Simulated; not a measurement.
# How the atoms sit in CoRh₂O₄

CoRh₂O₄, cubic, space group Fd3̄m (No. 227), with a = 8.428 Å. This is the relaxed structure, by PBEsol.

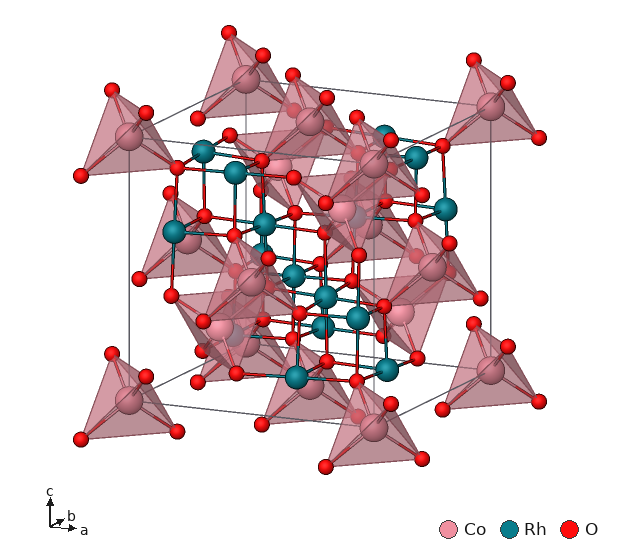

The Co atoms sit inside the shaded polyhedra. Thin lines mark the conventional cell. Atoms beyond the cell are drawn where they complete the neighbours of those inside.

Around each Co lie four O, at the corners of a regular tetrahedron, 1.94 Å away. Around each Rh lie six O, at the corners of an octahedron, 2.04 Å away. No two CoO₄ tetrahedra have an atom in common. The RhO₆ octahedra share edges with one another. Each O is bound to one Co and three Rh. The bonds link all atoms into one three-dimensional net.

With 8 formula units in a cell of 598.6 Å³ the density is 7.30 g/cm³.

Run time: 96 s on 4 threads of AMD EPYC 7R13 (Zen 3), shared host (cell relaxation, PBEsol, spin-polarised, CoRh2O4, 14 atoms, k-mesh 6×6×6, cutoff 420 eV).
